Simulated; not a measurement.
# The substitutional impurity C_Mg in MgF2 (P4_2/mnm) at charge +2

How does the lattice of MgF2 (P4_2/mnm) respond to C_Mg at charge +2, and which states lie at the filling edge? The model is a cell of 72 host atoms with 1 Mg taken out and 1 C put in.

Main program and level: unnamed code; plane-wave PAW DFT, PBEsol; relaxation and single points of a defect supercell at fixed charge in a uniform background.

## Step 1: The structure

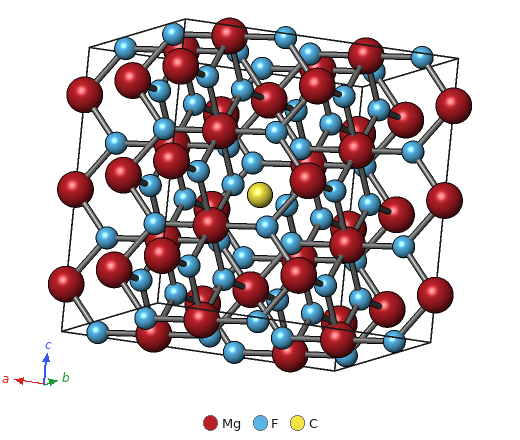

The cell as given, from a free direction (magnesium red, fluorine blue, carbon yellow). Some periodic images of atoms are drawn too.

The cell holds 72 atoms: 23 Mg, 48 F and 1 C. Its edges and angles: a = 9.279 Å, b = 9.279 Å, c = 9.191 Å, α = 90.0°, β = 90.0°, γ = 90.0°. It derives from MgF2 (space group P4_2/mnm). Nearest the centre at fractional (0.500, 0.500, 0.667): C68 at 0.00 Å, F15 at 1.99 Å, F71 at 1.99 Å, F28 at 2.00 Å, F54 at 2.00 Å, F34 at 2.00 Å, F48 at 2.00 Å, Mg62 at 3.06 Å. The cell carries charge +2.

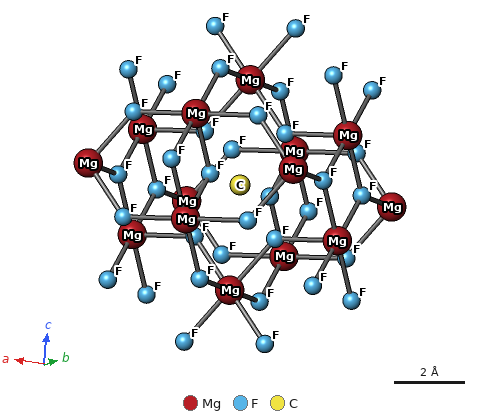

The atoms within 5 Å of the centre.

The host's dielectric constants go in as inputs: (2.03, 2.03, 2.06) for the electrons alone, (5.73, 5.73, 4.84) with the ions, from a response run on this crystal (DFPT, PBEsol) at that run's own cell.

The cell's shortest repeat is 9.2 Å.

## Step 2: Relaxing the atoms, PBEsol

Each atom starts 0.05 Å or so off its site in a random direction: a symmetric start keeps its symmetry, and would miss off-centre moves and Jahn–Teller distortions. Forces are taken at one point at (¼, ¼, ¼). The cell holds 2 electrons fewer than the neutral one, with a uniform background that keeps it neutral on the whole.

A first try with fixed occupations did not converge (100 cycles in all, 79 s). This run has a Fermi–Dirac width of 0.01 eV.

qp2.relax_smeared/input.yaml

```yaml
crystal:
  lattice:
    - [9.27873723, 0.0, 0.0]
    - [0.0, 9.27873723, 0.0]
    - [0.0, 0.0, 9.19092355]
  atoms:
    - { symbol: Mg, position: [0.25, 0.25, 0.16666667] }
    - { symbol: Mg, position: [0.0, 0.0, 0.0] }
    - { symbol: F, position: [0.34826869, 0.34826869, 0.0] }
    - { symbol: F, position: [0.40173131, 0.09826869, 0.16666667] }
    - { symbol: F, position: [0.15173131, 0.15173131, 0.0] }
    - { symbol: F, position: [0.09826869, 0.40173131, 0.16666667] }
    - { symbol: Mg, position: [0.25, 0.25, 0.5] }
    - { symbol: Mg, position: [0.0, 0.0, 0.33333333] }
    - { symbol: F, position: [0.34826869, 0.34826869, 0.33333333] }
    - { symbol: F, position: [0.40173131, 0.09826869, 0.5] }
    - { symbol: F, position: [0.15173131, 0.15173131, 0.33333333] }
    - { symbol: F, position: [0.09826869, 0.40173131, 0.5] }
    - { symbol: Mg, position: [0.25, 0.25, 0.83333333] }
    - { symbol: Mg, position: [0.0, 0.0, 0.66666667] }
    - { symbol: F, position: [0.34826869, 0.34826869, 0.66666667] }
    - { symbol: F, position: [0.40173131, 0.09826869, 0.83333333] }
    - { symbol: F, position: [0.15173131, 0.15173131, 0.66666667] }
    - { symbol: F, position: [0.09826869, 0.40173131, 0.83333333] }
    - { symbol: Mg, position: [0.25, 0.75, 0.16666667] }
    - { symbol: Mg, position: [0.0, 0.5, 0.0] }
    - { symbol: F, position: [0.34826869, 0.84826869, 0.0] }
    - { symbol: F, position: [0.40173131, 0.59826869, 0.16666667] }
    - { symbol: F, position: [0.15173131, 0.65173131, 0.0] }
    - { symbol: F, position: [0.09826869, 0.90173131, 0.16666667] }
    - { symbol: Mg, position: [0.25, 0.75, 0.5] }
    - { symbol: Mg, position: [0.0, 0.5, 0.33333333] }
    - { symbol: F, position: [0.34826869, 0.84826869, 0.33333333] }
    - { symbol: F, position: [0.40173131, 0.59826869, 0.5] }
    - { symbol: F, position: [0.15173131, 0.65173131, 0.33333333] }
    - { symbol: F, position: [0.09826869, 0.90173131, 0.5] }
    - { symbol: Mg, position: [0.25, 0.75, 0.83333333] }
    - { symbol: Mg, position: [0.0, 0.5, 0.66666667] }
    - { symbol: F, position: [0.34826869, 0.84826869, 0.66666667] }
    - { symbol: F, position: [0.40173131, 0.59826869, 0.83333333] }
    - { symbol: F, position: [0.15173131, 0.65173131, 0.66666667] }
    - { symbol: F, position: [0.09826869, 0.90173131, 0.83333333] }
    - { symbol: Mg, position: [0.75, 0.25, 0.16666667] }
    - { symbol: Mg, position: [0.5, 0.0, 0.0] }
    - { symbol: F, position: [0.84826869, 0.34826869, 0.0] }
    - { symbol: F, position: [0.90173131, 0.09826869, 0.16666667] }
    - { symbol: F, position: [0.65173131, 0.15173131, 0.0] }
    - { symbol: F, position: [0.59826869, 0.40173131, 0.16666667] }
    - { symbol: Mg, position: [0.75, 0.25, 0.5] }
    - { symbol: Mg, position: [0.5, 0.0, 0.33333333] }
    - { symbol: F, position: [0.84826869, 0.34826869, 0.33333333] }
    - { symbol: F, position: [0.90173131, 0.09826869, 0.5] }
    - { symbol: F, position: [0.65173131, 0.15173131, 0.33333333] }
    - { symbol: F, position: [0.59826869, 0.40173131, 0.5] }
    - { symbol: Mg, position: [0.75, 0.25, 0.83333333] }
    - { symbol: Mg, position: [0.5, 0.0, 0.66666667] }
    - { symbol: F, position: [0.84826869, 0.34826869, 0.66666667] }
    - { symbol: F, position: [0.90173131, 0.09826869, 0.83333333] }
    - { symbol: F, position: [0.65173131, 0.15173131, 0.66666667] }
    - { symbol: F, position: [0.59826869, 0.40173131, 0.83333333] }
    - { symbol: Mg, position: [0.75, 0.75, 0.16666667] }
    - { symbol: Mg, position: [0.5, 0.5, 0.0] }
    - { symbol: F, position: [0.84826869, 0.84826869, 0.0] }
    - { symbol: F, position: [0.90173131, 0.59826869, 0.16666667] }
    - { symbol: F, position: [0.65173131, 0.65173131, 0.0] }
    - { symbol: F, position: [0.59826869, 0.90173131, 0.16666667] }
    - { symbol: Mg, position: [0.75, 0.75, 0.5] }
    - { symbol: Mg, position: [0.5, 0.5, 0.33333333] }
    - { symbol: F, position: [0.84826869, 0.84826869, 0.33333333] }
    - { symbol: F, position: [0.90173131, 0.59826869, 0.5] }
    - { symbol: F, position: [0.65173131, 0.65173131, 0.33333333] }
    - { symbol: F, position: [0.59826869, 0.90173131, 0.5] }
    - { symbol: Mg, position: [0.75, 0.75, 0.83333333] }
    - { symbol: C, position: [0.5, 0.5, 0.66666667] }
    - { symbol: F, position: [0.84826869, 0.84826869, 0.66666667] }
    - { symbol: F, position: [0.90173131, 0.59826869, 0.83333333] }
    - { symbol: F, position: [0.65173131, 0.65173131, 0.66666667] }
    - { symbol: F, position: [0.59826869, 0.90173131, 0.83333333] }
  host:
    repeats: [2, 2, 3]
    atoms:
      - { symbol: Mg, position: [0.5, 0.5, 0.5] }
      - { symbol: Mg, position: [0.0, 0.0, 0.0] }
      - { symbol: F, position: [0.69653738, 0.69653738, 0.0] }
      - { symbol: F, position: [0.80346262, 0.19653738, 0.5] }
      - { symbol: F, position: [0.30346262, 0.30346262, 0.0] }
      - { symbol: F, position: [0.19653738, 0.80346262, 0.5] }
total_charge: 2
basis:
  ecutwfc: 420
  xc_grid: 2
hamiltonian:
  xc: pbesol
  pseudopotentials: { kind: paw, paw: { folder: soft_1 }, xc_functional: pbe }
kpoints:
  mp_grid: { grid: [1, 1, 1], shift: [0.25, 0.25, 0.25] }
scf:
  occupations: { method: fermi_dirac, width: 0.01 }
  max_iter: 100
output:
  forces: true
  charged_corrections:
    epsilon: [2.03, 2.03, 2.06]
    static_epsilon: [5.73, 5.73, 4.84]
    defect_position: [0.5, 0.5, 0.666667]
relax:
  f_tol: 0.02
  max_steps: 80
  random_displacement: { amplitude: 0.05, seed: 8409 }
checkpoint:
  write: "../qp2.relax_smeared.run"
  compress: false
  write_wavefunctions: true
  write_every: 100000
```

On the command line:

```bash
$ dft run input.yaml --threads 4 --pin off --max-ram 15073MiB --backend cpu --events-out ev --progress --plain --runs-dir out
```

Numbers of over 12 decimals in the logs are rounded to 6 here.

The log of the run:

```text
[... repeated set-up lines and file paths are left out, and long positions are rounded to six places ...]
Engine: dft, aarch64-unknown-linux-gnu
Pseudopotentials: kind: paw
Pseudopotential: Mg, paw, valence charge 10, recommended cutoff 420 eV (normal), soft_1/Mg.paw
Pseudopotential: F, paw, valence charge 7, recommended cutoff 420 eV (normal), soft_1/F.paw
Pseudopotential: C, paw, valence charge 4, recommended cutoff 420 eV (normal), soft_1/C.paw
Functional definition: PBEsol
  exchange = pbesol_x
  correlation = pbesol_c
Crystal: 72 atoms, lattice volume = 791.292 Å³
Basis set: ecut = 420 eV, 15483 PW (Γ), exchange–correlation on 128×128×128 points (8 copies of the dense FFT grid, shifted against one another)
Bands: 356, of which v1, the nominal top of the filled ones, is band 284 counted from 1 (283 counted from 0)
Symmetry: 1 space group operations
k-points: 1
Non-local potential: Mg, projectors of the file, l = 0: 3, l = 1: 2, l = 2: 1
Non-local potential: F, projectors of the file, l = 0: 2, l = 1: 2, l = 2: 1
Non-local potential: C, projectors of the file, l = 0: 2, l = 1: 2, l = 2: 1
PAW form: soft (Blöchl's): semilocal exchange-correlation on the pseudo side does not see the compensation charge
PAW frozen core: Mg, regenerated for the run's functional, and the local potential with it (the file was generated under x = pbe(κ = 0.804, μ = 0.219515), c = pbe(β = 0.066725))
PAW frozen core: F, regenerated for the run's functional, and the local potential with it (the file was generated under x = pbe(κ = 0.804, μ = 0.219515), c = pbe(β = 0.066725))
PAW frozen core: C, regenerated for the run's functional, and the local potential with it (the file was generated under x = pbe(κ = 0.804, μ = 0.219515), c = pbe(β = 0.066725))
PAW one-centre angular grid: Mg, 110 points (default); XC on 64 Gauss nodes
PAW one-centre angular grid: F, 110 points (default); XC on 64 Gauss nodes
PAW one-centre angular grid: C, 110 points (default); XC on 64 Gauss nodes
Initial density: superposition of atomic densities (chi_scale 0.1, normalization cell, long waves kept (reshape's long-wave potential 0.56 eV rms))
Initial wavefunctions: pseudopotential atomic-orbital guess
Functional: x = pbesol(κ = 0.804, μ = 0.123457), c = pbesol(β = 0.046)
SCF iter   1: F=—  HF=-82794.184994 eV  |F-HF|=—  |Δ(HF+E_count)|=         —  Δρ=1.20e-1  dr2=1.07e2  ethr=3.10e-3  ⟨swp⟩=6.0  Hψ=1373  notcnv=0  defer=20
preconditioner: auto → Resta (q_TF=auto, 2.582 Å⁻¹)  ε∞=3.0  [insulator: Δε(μ)=2.112 eV  Ē_g=18.080 eV  σ=0.010 eV  W_gap=1.00  n_scr=250 (ndim 8)  ℏωp=25.9 eV  f_vac=0.006  D(μ)=0.00/eV (n_scr^D=0)  ε∞_Penn≈3.0]
SCF iter   2: F=—  HF=-82765.689066 eV  |F-HF|=—  |Δ(HF+E_count)|=    2.85e1  Δρ=5.42e-2  dr2=3.05e1  ethr=3.10e-3  ⟨swp⟩=3.0  Hψ=681  notcnv=0  defer=67
SCF iter   3: F=—  HF=-82757.821785 eV  |F-HF|=—  |Δ(HF+E_count)|=    7.87e0  Δρ=2.98e-2  dr2=7.65e0  ethr=3.10e-3  ⟨swp⟩=3.0  Hψ=678  notcnv=0  defer=68
SCF iter   4: F=—  HF=-82757.093433 eV  |F-HF|=—  |Δ(HF+E_count)|=   7.28e-1  Δρ=2.13e-2  dr2=4.68e0  ethr=1.35e-3  ⟨swp⟩=3.0  Hψ=563  notcnv=0  defer=67
SCF iter   5: F=—  HF=-82756.734036 eV  |F-HF|=—  |Δ(HF+E_count)|=   3.59e-1  Δρ=1.75e-2  dr2=3.34e0  ethr=8.23e-4  ⟨swp⟩=2.0  Hψ=415  notcnv=0  defer=67
SCF iter   6: F=—  HF=-82756.550058 eV  |F-HF|=—  |Δ(HF+E_count)|=   1.84e-1  Δρ=1.39e-2  dr2=2.19e0  ethr=5.89e-4  ⟨swp⟩=2.0  Hψ=413  notcnv=0  defer=67
SCF iter   7: F=—  HF=-82756.601696 eV  |F-HF|=—  |Δ(HF+E_count)|=   5.16e-2  Δρ=1.45e-2  dr2=2.84e0  ethr=3.86e-4  ⟨swp⟩=3.0  Hψ=294  notcnv=0  defer=67
SCF iter   8: F=—  HF=-82756.504763 eV  |F-HF|=—  |Δ(HF+E_count)|=   9.69e-2  Δρ=1.31e-2  dr2=2.24e0  ethr=3.86e-4  ⟨swp⟩=1.0  Hψ=410  notcnv=0  defer=67
SCF iter   9: F=—  HF=-82756.520317 eV  |F-HF|=—  |Δ(HF+E_count)|=   1.56e-2  Δρ=1.27e-2  dr2=2.03e0  ethr=3.86e-4  ⟨swp⟩=2.0  Hψ=293  notcnv=0  defer=67
SCF iter  10: F=—  HF=-82756.462064 eV  |F-HF|=—  |Δ(HF+E_count)|=   5.83e-2  Δρ=9.98e-3  dr2=1.27e0  ethr=3.57e-4  ⟨swp⟩=1.0  Hψ=410  notcnv=0  defer=67
SCF iter  11: F=—  HF=-82756.455598 eV  |F-HF|=—  |Δ(HF+E_count)|=   6.47e-3  Δρ=9.43e-3  dr2=1.14e0  ethr=2.23e-4  ⟨swp⟩=1.0  Hψ=289  notcnv=0  defer=67
SCF iter  12: F=—  HF=-82756.440170 eV  |F-HF|=—  |Δ(HF+E_count)|=   1.54e-2  Δρ=3.20e-3  dr2=1.30e-1  ethr=2.01e-4  ⟨swp⟩=1.0  Hψ=289  notcnv=0  defer=67
SCF iter  13: F=—  HF=-82756.438736 eV  |F-HF|=—  |Δ(HF+E_count)|=   1.43e-3  Δρ=1.93e-4  dr2=3.34e-4  ethr=2.29e-5  ⟨swp⟩=1.0  Hψ=289  notcnv=0  defer=67
SCF iter  14: F=—  HF=-82756.440714 eV  |F-HF|=—  |Δ(HF+E_count)|=   1.98e-3  Δρ=3.70e-4  dr2=1.69e-3  ethr=5.89e-8  ⟨swp⟩=2.0  Hψ=290  notcnv=0  defer=67
SCF iter  15: F=—  HF=-82756.440702 eV  |F-HF|=—  |Δ(HF+E_count)|=   1.28e-5  Δρ=2.01e-4  dr2=5.08e-4  ethr=5.89e-8  ⟨swp⟩=1.0  Hψ=289  notcnv=0  defer=67
SCF iter  16: F=—  HF=-82756.440700 eV  |F-HF|=—  |Δ(HF+E_count)|=   1.46e-6  Δρ=1.73e-4  dr2=3.80e-4  ethr=5.89e-8  ⟨swp⟩=1.0  Hψ=289  notcnv=0  defer=67
SCF iter  17: F=—  HF=-82756.440696 eV  |F-HF|=—  |Δ(HF+E_count)|=   3.78e-6  Δρ=4.92e-5  dr2=3.07e-5  ethr=5.89e-8  ⟨swp⟩=1.0  Hψ=289  notcnv=0  defer=67
[...]
relax step  10: F+E_penalty+E_count = -82762.83393547 eV  Δ(F+E_penalty+E_count) = -8.165e-2 eV  max|allowed force component| = 9.288e-1 eV/Å  Δτ_max = 0.0754 Å  (6 SCF iters, dr2 threshold 1.00e-4 eV, accepted)
relax step  11: F+E_penalty+E_count = -82762.97379049 eV  Δ(F+E_penalty+E_count) = -1.399e-1 eV  max|allowed force component| = 8.495e-1 eV/Å  Δτ_max = 0.0670 Å  (6 SCF iters, dr2 threshold 1.00e-4 eV, accepted)
relax step  12: F+E_penalty+E_count = -82763.71214329 eV  Δ(F+E_penalty+E_count) = -7.384e-1 eV  max|allowed force component| = 1.467e0 eV/Å  Δτ_max = 0.2000 Å  (7 SCF iters, dr2 threshold 1.00e-4 eV, accepted)
relax step  13: F+E_penalty+E_count = -82764.20628518 eV  Δ(F+E_penalty+E_count) = -4.941e-1 eV  max|allowed force component| = 1.647e0 eV/Å  Δτ_max = 0.1151 Å  (5 SCF iters, dr2 threshold 1.00e-4 eV, accepted)
relax step  14: F+E_penalty+E_count = -82764.64675717 eV  Δ(F+E_penalty+E_count) = -4.405e-1 eV  max|allowed force component| = 1.297e0 eV/Å  Δτ_max = 0.1947 Å  (6 SCF iters, dr2 threshold 1.00e-4 eV, accepted)
relax step  15: F+E_penalty+E_count = -82764.76188600 eV  Δ(F+E_penalty+E_count) = -1.151e-1 eV  max|allowed force component| = 2.231e-1 eV/Å  Δτ_max = 0.1489 Å  (5 SCF iters, dr2 threshold 1.00e-4 eV, accepted)
relax step  16: F+E_penalty+E_count = -82764.77665519 eV  Δ(F+E_penalty+E_count) = -1.477e-2 eV  max|allowed force component| = 5.524e-2 eV/Å  Δτ_max = 0.0660 Å  (6 SCF iters, dr2 threshold 3.11e-6 eV, accepted)
relax step  17: F+E_penalty+E_count = -82764.77913672 eV  Δ(F+E_penalty+E_count) = -2.482e-3 eV  max|allowed force component| = 5.898e-2 eV/Å  Δτ_max = 0.0254 Å  (7 SCF iters, accepted)
[...]
relax step  18: F+E_penalty+E_count = -82764.77937897 eV  Δ(F+E_penalty+E_count) = -2.422e-4 eV  max|allowed force component| = 1.822e-2 eV/Å  Δτ_max = 0.0126 Å  (6 SCF iters, accepted)
NSCF: frozen V_eff on 1 k-points
the band table was solved once a step of the walk had ended and its energy, with any forces and stress, was formed, with the checks that follow a solve (1304 applications of the Hamiltonian). They found nothing against the state; [...]
SCF converged after 6 iterations
Free energy (F): -82764.779379 eV
Harris-Foulkes:  -82764.779379 eV  (|F-HF|=1.94e-8)
Internal energy: -82764.779379 eV  (E = F + TS)
E sigma→0 (E₀):  -82764.779379 eV
Fermi energy:    5.978468 eV
--- Per-component energies (eV) ---
  E_band       = -9666.853140
  E_kinetic    = 11240.917910
  E_local      = -65669.836977  (includes V_loc(G=0)·N_el)
  E_nonlocal   = 8711.096189
  E_hartree    = 23043.189568
  E_xc         = -4308.167747
  E_vxc        = -5561.545969  (∫ρ·V_xc dr)
  E_paw        = -16277.669229  (= ΣΔE_a)
  E_vpaw       = -4473.891637  (= ΣTr[D̂ρ^β])
  E_aug_tail   = 0.029481  (compensation charges beyond the density's cutoff)
  E_ewald      = -39507.750755
  E_core_change = 3.412182  (= ΣΔE_core)
  E_smearing   = -0.000000  (= −TS)
  E_closure    = -0.000000  (closes the sum)
  E_deformation_potential = 25.360075  (in the stress; not in F)
  Σ components = -82764.779379   (vs F -82764.779379, Δ=0.00e0)
--- Forces (eV/Å), atoms counted from 1 ---
  atom   1  Mg     0.00190432    -0.00068777     0.00336560
  atom   2  Mg    -0.00023774    -0.00107500     0.00059360
  [... 12 atoms left out ...]
  atom  15  F      0.00023742    -0.00140398    -0.00291999
  [... 12 atoms left out ...]
  atom  28  F     -0.00161369     0.00340583    -0.00543033
  [... 5 atoms left out ...]
  atom  34  F     -0.00233067     0.00148593    -0.00300207
  atom  35  F      0.00120125     0.00050777    -0.00116872
  [... 12 atoms left out ...]
  atom  48  F     -0.00007385     0.00417956    -0.00351958
  [... 5 atoms left out ...]
  atom  54  F      0.00074041    -0.00120123     0.00009868
  [... 1 atom left out ...]
  atom  56  Mg     0.00100983     0.00104374    -0.00214383
  [... 5 atoms left out ...]
  atom  62  Mg     0.00072629    -0.00074173    -0.00460659
  [... 5 atoms left out ...]
  atom  68  C     -0.00165129    -0.00519146     0.01822122
  [... 2 atoms left out ...]
  atom  71  F      0.00190935    -0.00186096    -0.00154646
  [... 1 atom left out ...]
  max |Σ_I F_I| component: 7.99e-5 eV/Å
--- Charged-cell corrections in eV (Makov–Payne, q = +2.000 e, ε = [5.730, 5.730, 4.840]) ---
  F (periodic)     = -82764.779379  (uncorrected; the corrections below are reported, never added to it)
  E_corr1          = +1.627891  (monopole, q²α_M/2ε̄L, of the cell on which ε is isotropic)
  F Makov-Payne    = -82763.151488  (F + E_corr1; no measured alignment; for a localised charge, not one spread in a band: unchecked)
  no potential alignment in this run, which stands beside a crystal: run the host's input off dft write-host-input, and read the two finished runs by dft place-levels (neither reads a slab, a wire or a sheet, whose cell leaves a vacuum)
--- Band table (eV) ---
  k-point 0: bands = ["-69.3602", "-68.6481", "-68.6349", "-68.5934", [... 348 left out ...] "17.6727", "17.7251", "17.7507", "17.8073"]
--- Relaxed structure (18 steps of the walk, 18 accepted, 0 SCFs on fresh bases) ---
  F+E_penalty+E_count = -82764.77937897 eV   max|allowed force component| = 1.822e-2 eV/Å
  atoms:
    - { symbol: Mg, position: [0.253150, 0.252092, 0.166436] }
    - { symbol: Mg, position: [-0.009161, 0.000471, 0.004266] }
    [... 12 atoms left out ...]
    - { symbol: F, position: [0.347350, 0.378976, 0.650567] }
    [... 12 atoms left out ...]
    - { symbol: F, position: [0.391058, 0.571797, 0.517553] }
    [... 5 atoms left out ...]
    - { symbol: F, position: [0.437090, 0.568160, 0.748292] }
    - { symbol: F, position: [0.159472, 0.650520, 0.668146] }
    [... 12 atoms left out ...]
    - { symbol: F, position: [0.562821, 0.436950, 0.587868] }
    [... 5 atoms left out ...]
    - { symbol: F, position: [0.596481, 0.381727, 0.848006] }
    [... 1 atom left out ...]
    - { symbol: Mg, position: [0.516335, 0.483229, 0.000921] }
    [... 5 atoms left out ...]
    - { symbol: Mg, position: [0.497026, 0.503421, 0.310986] }
    [... 5 atoms left out ...]
    - { symbol: C, position: [0.439736, 0.489069, 0.631440] }
    [... 2 atoms left out ...]
    - { symbol: F, position: [0.663021, 0.666584, 0.663968] }
    [... 1 atom left out ...]
```

Elapsed: 4.6 min, on 4 threads of Arm Neoverse V1, shared host; peak memory 1.8 GiB; 17 min of CPU time.

(Part 1 of 2 ends here.)

[Logs are printed without paths, hosts, clocks, repeated set-up lines and the standing remarks that a program may print on its own settings, such as how far it seeks lower states.]

[Hosts, paths, dates, database ids (printed as entryN), source tags and the programs' standing remarks are cut or masked in the printed files.]

[A defect's name tells the site on which it was built; relaxed atoms can leave that site.]

[For some hosts the program warned that the k-mesh of the response run may be too coarse for force constants and the static dielectric constant; such warnings are not shown here.]
